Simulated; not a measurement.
# HO (doublet): correlated methods under varied settings at distance O1–H2 = 2.108 Å

Aim: run HO (doublet) at one geometry under a spread of methods and options, and see what each costs and gives.

Program: an electronic-structure code, Gaussian basis. Level of theory: the settings change from run to run. These are calculated values, not measurements.

18 further runs of the same task are left out: 14 that didn't finish, 4 set aside as unsound or not needed.

**1. What is computed**

The geometry derives from a PBE0/def2-TZVP stationary point (not a proven minimum). One bond is set to the value named and the two fragments are kept rigid.

2 atoms, charge 0, spin multiplicity 2.

Atoms are counted from 1 here; the program's logs count them from 0.

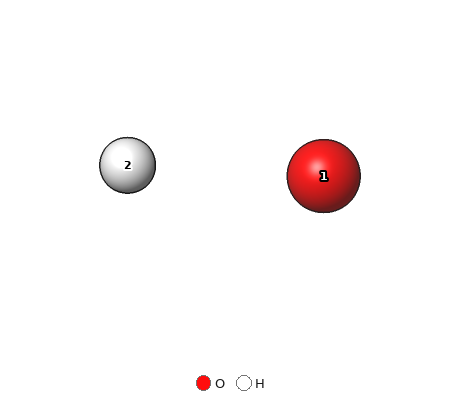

The structure; oxygen red, hydrogen white; atoms are numbered from 1 in the order of the file.

**2. BCCD on UHF/6-31G**

Input file in.yaml:

```yaml
crystal:
  periodic: [false, false, false]
  atoms:
    - {symbol: O, position_ang: [0.000000, 0.000000, 0.000000]}
    - {symbol: H, position_ang: [0.000000, 0.000000, 2.108000]}
basis:
  gaussian: {orbitals: 6-31G}
magnetization: {spin_polarized: true, initial_magnetization: 1}
correlation: {method: bccd, electrons: outside_noble_gas}
scf: {lower_state_search: off}
output: {forces: true}
```

Launch:

```
$ dft run in.yaml --threads 1 --pin off --events-out ev --progress --plain --max-ram 2393MiB
```

The program printed, shortened:

```text
Functional definition: HF
  name "HF"
  cite "Fock, Z. Phys. 61, 126 (1930) doi:10.1007/BF01340294"
  parent pbe
[...]
109 factors; integrals over basis functions are off by at most 3.7e-4 eV
[...]
mean field -2048.45795450 eV, -75.2794413331 hartree, gradient 7.5e-7 eV, S^2 1.693314; 0 other end points of the search recorded, 0 dependent functions left out
1 core orbitals not correlated: weight in the atoms' cores, before any rotation towards them, 1.000 or more for the frozen orbitals, at most 0.000 for the correlated occupied ones
reference -2048.45795450 eV, -75.2794413331 hartree; 4, 3 occupied and 6, 7 virtual orbitals, 109 factors
second order -1.40106510 eV of doubles, -0.00000000 eV of singles
cycle   1  -1.56931863 eV  change   -1.7e-1 eV  update   2.9e-2
[...]
cycle  22  -1.72879198 eV  change   -2.4e-7 eV  update   6.9e-8
[...]
Total energy: -2050.18674648 eV, -75.3429732665 hartree
Atom 0 at     0.000000     0.000000     0.000000 Å, force    -0.000000     0.000000     0.792313 eV/Å
Atom 1 at     0.000000     0.000000     2.108000 Å, force    -0.000000     0.000000    -0.792314 eV/Å
Dipole moment:    -0.000000    -0.000000     0.071530 e Å
Checks for a lower state left out: starts, cluster_reference, orbital_swaps, neighbouring_geometries, increment
```

It took 0.24 s on 1 thread of Arm Neoverse V1, shared host.

From the report: ⟨S²⟩ of the determinant 1.693 (pure doublet: 0.75); correlation -1.7288 eV; largest double amplitude 0.28. The determinant is far from a pure spin state, so its energy mixes those of several spin states (harmless only where they are near-degenerate, as at dissociation).

**3. CASSCF(3,5)/def2-SVP**

Input file in.yaml:

```yaml
crystal:
  periodic: [false, false, false]
  atoms:
    - {symbol: O, position_ang: [0.000000, 0.000000, 0.000000]}
    - {symbol: H, position_ang: [0.000000, 0.000000, 2.108000]}
basis:
  gaussian: {orbitals: def2-SVP}
magnetization: {spin_polarized: false, initial_magnetization: 1}
hamiltonian: {pseudopotentials: {relativity: none}}
correlation: {active_space: {window: {electrons: 3, orbitals: 5}, states: [{multiplicity: 2, weights: [1, 1]}], root: 0}}
```

Launched as before.

The program printed:

```text
Functional definition: HF
  name "HF"
  cite "Fock, Z. Phys. 61, 126 (1930) doi:10.1007/BF01340294"
  parent pbe
  exchange = exact_x
  correlation = 0
266 factors; integrals over basis functions are off by at most 1.9e-7 eV
mean field evaluation 1: about -2040.1830 eV, gradient 2.2e1 eV
mean field evaluation 2: about -2040.1829 eV, gradient 2.2e1 eV
mean field evaluation 4: about -2040.9105 eV, gradient 2.0e1 eV
mean field evaluation 8: about -2043.1258 eV, gradient 4.6e-1 eV
mean field evaluation 16: about -2043.1478 eV, gradient 5.3e-1 eV
mean field evaluation 32: about -2040.1830 eV, gradient 2.2e1 eV
mean field evaluation 64: about -2043.1259 eV, gradient 8.6e-7 eV
mean field -2043.39038843 eV, -75.0932117151 hartree, gradient 1.0e-6 eV, S^2 0.750000; 8 other end points of the search recorded, 0 dependent functions left out
reference -2043.39038843 eV, -75.0932117151 hartree; 5, 4 occupied and 14, 15 virtual orbitals, 266 factors
state -2047.02453571 eV, -75.2267641642 hartree
state -2044.56064199 eV, -75.1362177400 hartree
Total energy: -2047.02453571 eV, -75.2267641642 hartree
```

It took 0.54 s on 1 thread of Arm Neoverse V1, shared host.

From the report: 50 determinants; active occupations (of the averaged states) 1.25, 1.07, 0.68, 0.00, 0.00.

**4. MP2 on ROHF/cc-pVTZ-DK**

Input file in.yaml:

```yaml
crystal:
  periodic: [false, false, false]
  atoms:
    - {symbol: O, position_ang: [0.000000, 0.000000, 0.000000]}
    - {symbol: H, position_ang: [0.000000, 0.000000, 2.108000]}
basis:
  gaussian: {orbitals: cc-pVTZ-DK}
magnetization: {spin_polarized: false, initial_magnetization: 1}
correlation: {method: mp2, electrons: outside_noble_gas}
accuracy: high
output: {forces: true}
```

Same command.

The program printed, shortened:

```text
Functional definition: HF
  name "HF"
  cite "Fock, Z. Phys. 61, 126 (1930) doi:10.1007/BF01340294"
  parent pbe
[...]
530 factors; integrals over basis functions are off by at most 2.6e-9 eV
[...]
mean field -2047.33974274 eV, -75.2383478089 hartree, gradient 2.6e-9 eV, S^2 0.750000; 9 other end points of the search recorded, 0 dependent functions left out
unrestricted determinant -2050.76626020 eV, -75.3642700032 hartree, S^2 1.6980
1 core orbitals not correlated: weight in the atoms' cores, before any rotation towards them, 1.000 or more for the frozen orbitals, at most 0.000 for the correlated occupied ones
reference -2047.33974274 eV, -75.2383478089 hartree; 4, 3 occupied and 39, 40 virtual orbitals, 530 factors
second order -4.60037227 eV of doubles, -0.00135910 eV of singles
[...]
Total energy: -2051.94147411 eV, -75.4074583175 hartree
Relativity: scalar
Atom 0 at     0.000000     0.000000     0.000000 Å, force     0.000000     0.000000     0.617591 eV/Å
Atom 1 at     0.000000     0.000000     2.108000 Å, force    -0.000000    -0.000000    -0.617591 eV/Å
Dipole moment:    -0.000000     0.000000     0.159276 e Å
```

It took 0.66 s on 1 thread of Arm Neoverse V1, shared host.

**5. CCSD(T)/cc-pVDZ**

Input file in.yaml:

```yaml
crystal:
  periodic: [false, false, false]
  atoms:
    - {symbol: O, position_ang: [0.000000, 0.000000, 0.000000]}
    - {symbol: H, position_ang: [0.000000, 0.000000, 2.108000]}
basis:
  gaussian: {orbitals: cc-pVDZ}
magnetization: {spin_polarized: false, initial_magnetization: 1}
hamiltonian: {xc: {name: PBE}}
correlation: {method: ccsd_t, electrons: outside_noble_gas}
```

The command is unchanged.

The program printed, shortened:

```text
Functional definition: PBE
  name "PBE"
  cite "Perdew, Burke & Ernzerhof, Phys. Rev. Lett. 77, 3865 (1996) doi:10.1103/PhysRevLett.77.3865"
  parent pbe
[...]
172 factors; integrals over basis functions are off by at most 1.5e-3 eV
[...]
mean field -2053.81906966 eV, -75.4764586815 hartree, gradient 7.2e-6 eV, S^2 0.750000; 7 other end points of the search recorded, 0 dependent functions left out
unrestricted determinant -2048.80203944 eV, -75.2920862215 hartree, S^2 1.6948
1 core orbitals not correlated: weight in the atoms' cores, before any rotation towards them, 1.000 or more for the frozen orbitals, at most 0.000 for the correlated occupied ones
reference -2044.72238394 eV, -75.1421616472 hartree; 4, 3 occupied and 14, 15 virtual orbitals, 172 factors
second order -5.92288063 eV of doubles, -0.32318775 eV of singles
cycle   1  -5.81565692 eV  change   -8.9e-1 eV  update   1.0e-1
[...]
cycle  21  -7.24409394 eV  change    1.9e-6 eV  update   3.1e-7
perturbative correction -0.24108635 eV, -0.0088597601 hartree
WARN: these amplitudes may be one of several solutions (largest doubles amplitude 0.37, level shift 7.27 eV)
Total energy: -2052.20756423 eV, -75.4172369492 hartree
```

Wall time 1.4 s (1 thread of Arm Neoverse V1, shared host).

From the report: correlation -7.4852 eV; T1 0.142; largest double amplitude 0.37. The orbitals are Kohn-Sham ones, so correlation energy and T1 don't compare with those on Hartree-Fock orbitals. The report flags that the cluster equations may have other roots.

**6. HF/pcseg-2**

Input file in.yaml:

```yaml
crystal:
  periodic: [false, false, false]
  atoms:
    - {symbol: O, position_ang: [0.000000, 0.000000, 0.000000]}
    - {symbol: H, position_ang: [0.000000, 0.000000, 2.108000]}
basis:
  gaussian: {orbitals: pcseg-2}
magnetization: {spin_polarized: true, initial_magnetization: 1}
hamiltonian: {xc: hf}
output: {orbitals: {seedname: orbitals}}
```

Same command.

The program printed:

```text
Functional definition: HF
  name "HF"
  cite "Fock, Z. Phys. 61, 126 (1930) doi:10.1007/BF01340294"
  parent pbe
  exchange = exact_x
  correlation = 0
235 factors; their error is unknown
mean field evaluation 1: about -2043.1664 eV, gradient 1.7e1 eV
mean field evaluation 2: about -2044.0384 eV, gradient 2.3e1 eV
mean field evaluation 4: about -2047.3087 eV, gradient 6.6e0 eV
mean field evaluation 8: about -2047.3087 eV, gradient 6.6e0 eV
mean field evaluation 16: about -2049.3329 eV, gradient 8.9e-4 eV
mean field evaluation 32: about -2049.0125 eV, gradient 7.4e0 eV
mean field evaluation 64: about -2049.0304 eV, gradient 2.4e-1 eV
mean field evaluation 96: about -2047.9251 eV, gradient 1.0e-1 eV
mean field evaluation 128: about -2049.0290 eV, gradient 9.3e-4 eV
mean field evaluation 160: about -2045.7179 eV, gradient 5.3e-3 eV
mean field -2049.33285223 eV, -75.3115932318 hartree, gradient 5.4e-6 eV, S^2 1.699019; 7 other end points of the search recorded, 0 dependent functions left out
reference -2049.33285223 eV, -75.3115932318 hartree; 5, 4 occupied and 39, 40 virtual orbitals, 235 factors
Total energy: -2049.33285223 eV, -75.3115932318 hartree
```

Run time: 0.33 s. Hardware: 1 thread of Arm Neoverse V1, shared host.

From the report: ⟨S²⟩ of the determinant 1.699 (pure doublet: 0.75). The determinant is far from a pure spin state, so its energy mixes those of several spin states (harmless only where they are near-degenerate, as at dissociation).

**7. MRCISD+Q(relaxed)(5,8)/cc-pVDZ**

Input file in.yaml:

```yaml
crystal:
  periodic: [false, false, false]
  atoms:
    - {symbol: O, position_ang: [0.000000, 0.000000, 0.000000]}
    - {symbol: H, position_ang: [0.000000, 0.000000, 2.108000]}
basis:
  gaussian: {orbitals: cc-pVDZ}
magnetization: {spin_polarized: false, initial_magnetization: 1}
correlation: {method: fic_mrcisd_q_relaxed, electrons: outside_noble_gas, active_space: {window: {electrons: 5, orbitals: 8}}}
scf: {lower_state_search: off}
```

Same command.

The program printed, shortened:

```text
Functional definition: HF
  name "HF"
  cite "Fock, Z. Phys. 61, 126 (1930) doi:10.1007/BF01340294"
  parent pbe
[...]
172 factors; integrals over basis functions are off by at most 1.5e-3 eV
[...]
mean field -2045.11178404 eV, -75.1564718371 hartree, gradient 1.6e-6 eV, S^2 0.750000; 0 other end points of the search recorded, 0 dependent functions left out
reference -2045.11178404 eV, -75.1564718371 hartree; 5, 4 occupied and 14, 15 virtual orbitals, 172 factors
state -2049.92073376 eV, -75.3331974794 hartree
contracted CI cycle   1: correlation 0.00000000 eV, 0.0000000000 hartree, residual 1.69e1 eV
contracted CI cycle   2: correlation -2.25660488 eV, -0.0829286996 hartree, residual 2.71e0 eV
contracted CI cycle   3: correlation -2.32600876 eV, -0.0854792453 hartree, residual 8.78e-1 eV
contracted CI cycle   4: correlation -2.33278948 eV, -0.0857284322 hartree, residual 4.02e-1 eV
[...]
contracted CI cycle   7: correlation -2.33475851 eV, -0.0858007925 hartree, residual 2.89e-2 eV
contracted CI cycle   8: correlation -2.33477047 eV, -0.0858012322 hartree, residual 1.47e-2 eV
contracted CI cycle   9: correlation -2.33477340 eV, -0.0858013398 hartree, residual 6.74e-3 eV
contracted CI cycle  10: correlation -2.33477393 eV, -0.0858013595 hartree, residual 3.05e-3 eV
contracted CI cycle  11: correlation -2.33477407 eV, -0.0858013644 hartree, residual 1.82e-3 eV
contracted CI cycle  12: correlation -2.33477415 eV, -0.0858013674 hartree, residual 1.63e-3 eV
contracted CI cycle  13: correlation -2.33477423 eV, -0.0858013705 hartree, residual 1.79e-3 eV
contracted CI cycle  14: correlation -2.33477430 eV, -0.0858013730 hartree, residual 1.32e-3 eV
state -2049.92073376 eV, -75.3331974794 hartree; corrected -2052.30503488 eV, -75.4208189296 hartree
Total energy: -2052.30503488 eV, -75.4208189296 hartree
Checks for a lower state left out: stability, starts, cluster_reference, orbital_swaps, neighbouring_geometries, increment
```

Wall time 3.9 s (1 thread of Arm Neoverse V1, shared host); peak memory 0.26 GiB.

From the report: 1,568 determinants; active occupations 1.98, 1.42, 1.00, 0.58, 0.01, 0.00, 0.00, 0.00.

**8. MP2 on UHF/6-31++G****

Input file in.yaml:

```yaml
crystal:
  periodic: [false, false, false]
  atoms:
    - {symbol: O, position_ang: [0.000000, 0.000000, 0.000000]}
    - {symbol: H, position_ang: [0.000000, 0.000000, 2.108000]}
basis:
  gaussian: {orbitals: "6-31++G**"}
magnetization: {spin_polarized: true, initial_magnetization: 1}
correlation: {method: mp2, electrons: outside_noble_gas}
output: {forces: true}
```

Launched as before.

The program printed, shortened:

```text
Functional definition: HF
  name "HF"
  cite "Fock, Z. Phys. 61, 126 (1930) doi:10.1007/BF01340294"
  parent pbe
[...]
220 factors; integrals over basis functions are off by at most 6.2e-4 eV
[...]
mean field -2048.64568440 eV, -75.2863402797 hartree, gradient 3.7e-6 eV, S^2 1.697943; 18 other end points of the search recorded, 0 dependent functions left out
1 core orbitals not correlated: weight in the atoms' cores, before any rotation towards them, 1.000 or more for the frozen orbitals, at most 0.000 for the correlated occupied ones
reference -2048.64568440 eV, -75.2863402797 hartree; 4, 3 occupied and 20, 21 virtual orbitals, 220 factors
second order -2.75440247 eV of doubles, -0.00000000 eV of singles
[...]
Total energy: -2051.40008686 eV, -75.3875627033 hartree
Atom 0 at     0.000000     0.000000     0.000000 Å, force     0.000000    -0.000000     0.344995 eV/Å
Atom 1 at     0.000000     0.000000     2.108000 Å, force    -0.000000     0.000000    -0.344995 eV/Å
Dipole moment:     0.000000     0.000000     0.047151 e Å
```

Wall time 0.36 s (1 thread of Arm Neoverse V1, shared host).

From the report: ⟨S²⟩ of the determinant 1.698 (pure doublet: 0.75). The determinant is far from a pure spin state, so its energy mixes those of several spin states (harmless only where they are near-degenerate, as at dissociation).

**9. NEVPT4(SD)(5,7)/cc-pVDZ**

Input file in.yaml:

```yaml
crystal:
  periodic: [false, false, false]
  atoms:
    - {symbol: O, position_ang: [0.000000, 0.000000, 0.000000]}
    - {symbol: H, position_ang: [0.000000, 0.000000, 2.108000]}
basis:
  gaussian: {orbitals: cc-pVDZ, fitting: {mean_field: def2-universal-jkfit}}
magnetization: {spin_polarized: false, initial_magnetization: 1}
correlation: {method: fic_nevpt4_sd, electrons: outside_noble_gas, active_space: {window: {electrons: 5, orbitals: 7}}}
```

The command is unchanged.

The program printed:

```text
Functional definition: HF
  name "HF"
  cite "Fock, Z. Phys. 61, 126 (1930) doi:10.1007/BF01340294"
  parent pbe
  exchange = exact_x
  correlation = 0
95 factors; integrals over basis functions are off by at most 6.2e-1 eV
mean field evaluation 1: about -2042.1712 eV, gradient 2.2e1 eV
mean field evaluation 2: about -2036.3302 eV, gradient 4.6e1 eV
mean field evaluation 4: about -2044.5120 eV, gradient 1.0e1 eV
mean field evaluation 8: about -2045.1110 eV, gradient 3.6e-2 eV
mean field evaluation 16: about -2045.3712 eV, gradient 8.9e-2 eV
mean field evaluation 32: about -2045.3073 eV, gradient 3.6e-1 eV
mean field -2045.37163543 eV, -75.1660211994 hartree, gradient 1.1e-6 eV, S^2 0.750000; 8 other end points of the search recorded, 0 dependent functions left out
reference -2045.37163543 eV, -75.1660211994 hartree; 5, 4 occupied and 14, 15 virtual orbitals, 95 factors
state -2049.78636878 eV, -75.3282596577 hartree
state -2049.78636878 eV, -75.3282596577 hartree; corrected -2052.26757486 eV, -75.4194422992 hartree
Total energy: -2052.26757486 eV, -75.4194422992 hartree
```

It took 5.5 s on 1 thread of Arm Neoverse V1, shared host.

From the report: 370 determinants; active occupations 1.98, 1.43, 1.00, 0.57, 0.01, 0.00, 0.00.

**10. BCCD/cc-pVDZ**

Input file in.yaml:

```yaml
crystal:
  periodic: [false, false, false]
  atoms:
    - {symbol: O, position_ang: [0.000000, 0.000000, 0.000000]}
    - {symbol: H, position_ang: [0.000000, 0.000000, 2.108000]}
basis:
  gaussian: {orbitals: cc-pVDZ, point_charges: [{charge: 1.00, position_ang: [4.608, -0.846, -0.853]}]}
magnetization: {spin_polarized: false, initial_magnetization: 1}
hamiltonian: {xc: {name: B3LYP}}
correlation: {method: bccd, electrons: outside_noble_gas}
output: {forces: true}
```

Launched as before.

The program printed, shortened:

```text
Functional definition: B3LYP
  name "B3LYP"
  cite "Stephens, Devlin, Chabalowski & Frisch, J. Phys. Chem. 98, 11623 (1994) doi:10.1021/j100096a001"
  cite "Becke, Phys. Rev. A 38, 3098 (1988) doi:10.1103/PhysRevA.38.3098"
  cite "Lee, Yang & Parr, Phys. Rev. B 37, 785 (1988) doi:10.1103/PhysRevB.37.785"
  cite "Vosko, Wilk & Nusair, Can. J. Phys. 58, 1200 (1980) doi:10.1139/p80-159"
[...]
172 factors; integrals over basis functions are off by at most 1.5e-3 eV
[...]
mean field -2055.90419077 eV, -75.5530854690 hartree, gradient 8.7e-8 eV, S^2 0.750000; 6 other end points of the search recorded, 0 dependent functions left out
unrestricted determinant -2048.84183652 eV, -75.2935487371 hartree, S^2 1.6923
1 core orbitals not correlated: weight in the atoms' cores, before any rotation towards them, 1.000 or more for the frozen orbitals, at most 0.000 for the correlated occupied ones
reference -2044.94201185 eV, -75.1502328238 hartree; 4, 3 occupied and 14, 15 virtual orbitals, 172 factors
second order -5.79881295 eV of doubles, -0.25187019 eV of singles
cycle   1  -5.71507580 eV  change   -8.7e-1 eV  update   1.0e-1
[...]
cycle  50  -7.21307502 eV  change    2.0e-8 eV  update   1.4e-8
WARN: these amplitudes may be one of several solutions (largest doubles amplitude 0.16, level shift 6.81 eV)
[...]
Total energy: -2052.15508687 eV, -75.4153084417 hartree
Atom 0 at     0.000000     0.000000     0.000000 Å, force     0.033365    -0.006126     0.733187 eV/Å
Atom 1 at     0.000000     0.000000     2.108000 Å, force    -0.004698     0.000863    -0.736344 eV/Å
Dipole moment:    -0.010806     0.001984     0.078133 e Å
```

Run time: 2.3 s. Hardware: 1 thread of Arm Neoverse V1, shared host.

From the report: correlation -7.2131 eV; largest double amplitude 0.16. The report flags that the cluster equations may have other roots.

**11. The runs in one table**

Where basis and cores are those of an earlier FCI/cc-pVDZ run (-2052.2872 eV), and the state is the same kind, the miss against it is given. † marks a result that the program doubts.

```csv
level,correlated,functions,energy (eV),from FCI (meV),time
BCCD on UHF/6-31G,outside noble gas,11,-2050.1867,,0.24 s
"CASSCF(3,5)/def2-SVP (lowest root of an average)",,19,-2047.0245,,0.54 s
MP2 on ROHF/cc-pVTZ-DK,outside noble gas,44,-2051.9415,,0.66 s
CCSD(T)/cc-pVDZ (on PBE orbitals) †,outside noble gas,19,-2052.2076,79.6,1.4 s
HF/pcseg-2,,44,-2049.3329,,0.33 s
"MRCISD+Q(relaxed)(5,8)/cc-pVDZ",outside noble gas,19,-2052.3050,-17.9,3.9 s
MP2 on UHF/6-31++G**,outside noble gas,25,-2051.4001,,0.36 s
"NEVPT4(SD)(5,7)/cc-pVDZ",outside noble gas,19,-2052.2676,19.6,5.5 s
"BCCD/cc-pVDZ (beside a point charge, on B3LYP orbitals) †",outside noble gas,19,-2052.1551,,2.3 s
```

**12. Outcome**

```
quantity                           value
    runs                               9
quickest       BCCD on UHF/6-31G, 0.24 s
 slowest  NEVPT4(SD)(5,7)/cc-pVDZ, 5.5 s
```

What this shows: Total energies in different bases, with other cores or another treatment of relativity can't be set against each other. NEVPT4(SD)(5,7)/cc-pVDZ took 23 times as long as BCCD on UHF/6-31G; the jobs differ in more than the method. Among the correlated runs with a miss given, it spans -18 to +80 meV. Cores frozen from Kohn-Sham orbitals shift the total energy.
